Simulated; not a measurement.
# The complex V_Al-H in Al2O3 (R-3c) at charge −2, part 2 of 2

How does the lattice of Al2O3 (R-3c) respond to V_Al-H at charge −2, and which states lie at the filling edge? The model is a cell of 80 host atoms with 1 Al taken out and 1 H put in.

Plane-wave PAW DFT, PBEsol; relaxation and single points of a defect supercell at fixed charge in a uniform background.

So far. Step 2 (Relaxing the atoms, PBEsol): Neighbours of the added atoms: H80: O48 1.00, O25 2.11, O19 2.21 Å.

## Step 3: Single point on the relaxed structure

Level of this step: plane-wave PAW DFT, PBEsol; single point of a charged defect supercell on the structure relaxed with PBEsol.

The relaxed structure is kept and the sampling changed to a 2×2×2 shifted mesh. This run also reports how far each state near the gap is spread.

The sampling is now a 2×2×2 shifted mesh.

Contents of qm2.point/input.yaml:

```yaml
crystal:
  checkpoint: "../qm2.relax.run"
  host: checkpoint
total_charge: -2
basis:
  ecutwfc: 420
  xc_grid: 2
hamiltonian:
  xc: pbesol
kpoints:
  mp_grid: { grid: [2, 2, 2], shift: [0.5, 0.5, 0.5] }
scf:
  occupations: { method: fermi_dirac, width: 0.01 }
  max_iter: 80
output:
  forces: true
  eigenvalues: true
  charged_corrections:
    epsilon: [3.3, 3.3, 3.26]
    static_epsilon: [9.72, 9.72, 11.81]
    defect_position: [0.426048, 0.426048, 0.426048]
  eigenstates: { localisation: true }
  populations: true
checkpoint:
  read: "../qm2.relax.run"
  write: "../qm2.point.run"
  compress: false
  write_wavefunctions: false
  write_every: 100000
```

The run is started by

```sh
$ dft run input.yaml --threads 8 --pin off --max-ram 22609MiB --backend cpu --events-out ev --progress --plain --runs-dir out
```

Numbers of over 12 decimals in the logs are rounded to 6 here.

What it wrote:

```text
[...]
crystal.checkpoint: the structure is that of <dir>, a `relax` run, at its step 8: its result, under pbesol at a charge of -2 e; 80 atoms read, 0 with a starting moment; crystal.structure_sha256 for this input is
[...]
Crystal: 80 atoms, lattice volume = 684.980 Å³
Basis set: ecut = 420 eV, 13367 PW (Γ), exchange–correlation on 144×144×144 points (8 copies of the dense FFT grid, shifted against one another)
Bands: 272, of which v1, the nominal top of the filled ones, is band 192 counted from 1 (191 counted from 0)
Symmetry: 1 space group operations
[...]
k-points: 4 of 8 (time reversal used)
[...]
SCF iter   6: F=-43297.121162 eV  HF=-43297.121162 eV  |F-HF|=1.99e-9  |Δ(HF+E_count)|=   8.37e-8  Δρ=1.21e-6  dr2=7.67e-9  ethr=2.60e-11  ⟨swp⟩=3.0  Hψ=3568  notcnv=0
SCF 1 converged in 6 iterations: F = -43297.121162 eV  dr2 = 7.67e-9
[...]
SCF converged after 6 iterations
Free energy (F): -43297.121162 eV
[...]
Internal energy: -43297.121162 eV  (E = F + TS)
E sigma→0 (E₀):  -43297.121162 eV
Fermi energy:    10.784162 eV
[...]
--- Forces (eV/Å), atoms counted from 1 ---
  atom   1  Al     0.00020847    -0.00197984    -0.00085776
  atom   2  Al    -0.00103653    -0.00060022     0.00279260
  [... 14 atoms left out ...]
  atom  17  O     -0.00439396     0.00498320     0.00633747
  [... 1 atom left out ...]
  atom  19  O     -0.00425128     0.01217654    -0.01378440
  [... 4 atoms left out ...]
  atom  24  O      0.00227975    -0.00031319     0.00659223
  atom  25  O      0.01645755    -0.00510371    -0.01820226
  [... 6 atoms left out ...]
  atom  32  Al     0.00097004     0.00141439    -0.00000232
  [... 13 atoms left out ...]
  atom  46  O     -0.00814935    -0.00163530     0.00611796
  [... 1 atom left out ...]
  atom  48  O      0.02417032    -0.00636045     0.00106967
  [... 13 atoms left out ...]
  atom  62  Al     0.00119288    -0.00066851     0.00110211
  [... 17 atoms left out ...]
  atom  80  H     -0.03336657    -0.00173458     0.00425718
  max |Σ_I F_I| component: 5.92e-6 eV/Å
[...]
F Makov-Payne    = n/a  (the rows are of the electrons' constant alone; dft place-levels tells what screens the charge)
[...]
--- Band table (eV) ---
[...]
[... further k-points left out ...]
--- Löwdin populations: 80 sites ---
  site symbol       q [e]
     0     Al      1.7545
     1     Al      1.7518
  [... 14 atoms left out ...]
    16      O      6.8344
  [... 1 atom left out ...]
    18      O      6.8393
  [... 4 atoms left out ...]
    23      O      6.8337
    24      O      6.8367
  [... 6 atoms left out ...]
    31     Al      1.7427
  [... 13 atoms left out ...]
    45      O      6.8383
  [... 1 atom left out ...]
    47      O      6.6661
  [... 13 atoms left out ...]
    61     Al      1.7463
  [... 17 atoms left out ...]
    79      H      0.5872
  spilling = 0.008298 (of n_electrons = 384.000000)
```

The job ended after 35 s (8 threads of Arm Neoverse V2, shared host; peak memory 3.7 GiB; 4.5 min of CPU time).

In the SCF lines HF is the Harris–Foulkes energy and dr2 the Hartree energy of the density residual, in eV; the loop may stop once dr2 is under the threshold and the program's other checks hold. Hψ counts applications of the Hamiltonian.

Under PBEsol at a 2×2×2 shifted mesh the largest force component on this structure is 0.03 eV/Å.

States next to the filling edge at the first k-point, on the run's own zero (eigenstates.tsv). The participation number counts the atoms that a state is spread over, of 80; bands count from 0.

```
spin  band  energy (eV)  occupation  participation  largest share on  share
both   186        7.210        2.00           33.2               O19   0.07
both   187        7.410        2.00           10.2               O25   0.25
both   188        7.674        2.00            7.4               O17   0.30
both   189        7.714        2.00            6.9               O46   0.30
both   190        7.788        2.00            3.7               O24   0.50
both   191        7.905        2.00            7.4               O19   0.27
both   192       13.659        0.00           78.8               O57   0.02
both   193       15.131        0.00           78.2               H80   0.02
both   194       16.130        0.00           62.5               H80   0.03
both   195       16.268        0.00           46.6               H80   0.08
both   196       16.361        0.00           71.0              Al30   0.02
```

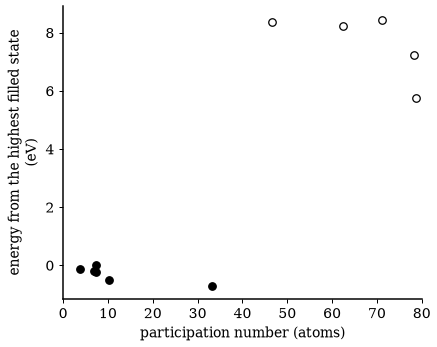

States next to the filling edge at the first k-point: energy against spread. Filled marks are occupied, open marks empty.

Under PBEsol at the first k-point of a 2×2×2 shifted mesh, the highest filled state is spread over 7 of 80 atoms, and the lowest empty one, 5.75 eV above it, is spread over 79 of 80 atoms.

Valence electrons by atom (Löwdin), nearest atoms first, with the excess over far atoms of the same element, which can also hold differences between inequivalent host sites (the log counts sites from 0):

```
atom  distance from the centre (Å)  electrons  excess
 H80                          1.02      0.587       -
 O48                          1.87      6.666  -0.121
 O25                          1.97      6.837   0.049
 O19                          1.97      6.839   0.052
 O46                          2.11      6.838   0.051
 O17                          2.12      6.834   0.047
 O24                          2.12      6.834   0.046
 Al1                          2.45      1.754   0.003
```

From the caveats of place-levels on the PBEsol run of this state at a 2×2×2 shifted mesh, each cut to its opening words:

- charge −2: it parts from the run at its places by a charge that spreads by about 2.5 Å along one vector (1.4 Å or more is wide), by its potential at epsilon [3.3, 3.3, [...]
- charge −2: its displacements don't fall off away from the defect: farther atoms stand 0.017 Å off the host's places

## Step 4: Results

```json
{"charge": "−2", "total moment": "none, the run has no spin polarisation", "energy gained in the first finished relaxation of this state as set up": "4.77 eV, from the start as set up", "largest displacement from the places given at the start": "0.40 Å", "atoms nearest to the centre": "H 1.02, O 1.87, O 1.97, O 1.97, O 2.11, O 2.12, O 2.12 Å", "highest filled state at the first k-point": "spread over 7 of 80 atoms", "lowest empty state at the first k-point": "5.75 eV above it, spread over 79 of 80 atoms"}
```

In words: At charge −2 the cell relaxes by 4.77 eV from its start (a figure that depends in part on that start) in its first finished relaxation; after the last one (PBEsol) atoms stand up to 0.40 Å from the places given at the start; at the first k-point the highest filled state is spread over 7 of 80 atoms and the lowest empty one lies 5.75 eV above it. place-levels (PBEsol) holds charge −2 at 0 μB (lowest) and 2 μB (6.37 eV over the lowest), and puts (−1/−2) at 1.16 eV above the valence top, with a gap of 6.03 eV. The energy fell by 4.765 eV from the randomly displaced start; against the sites as typed, H80 ends farthest off, by 0.40 Å, once the mean shift is taken out. Against a neutral run at the same places, place-levels reads the difference in charge as wide (2.51 Å where it is widest against the cell, wide from 1.36 Å); the carrier so read can be that of either run. What this leaves open: PBEsol makes the gap too small and tends to spread out bound carriers.

[Logs are printed without paths, hosts, clocks, repeated set-up lines and the standing remarks that a program may print on its own settings, such as how far it seeks lower states.]

[Hosts, paths, dates, database ids (printed as entryN), source tags and the programs' standing remarks are cut or masked in the printed files.]

[A defect's name tells the site on which it was built; relaxed atoms can leave that site.]

[For some hosts the program warned that the k-mesh of the response run may be too coarse for force constants and the static dielectric constant; such warnings are not shown here.]
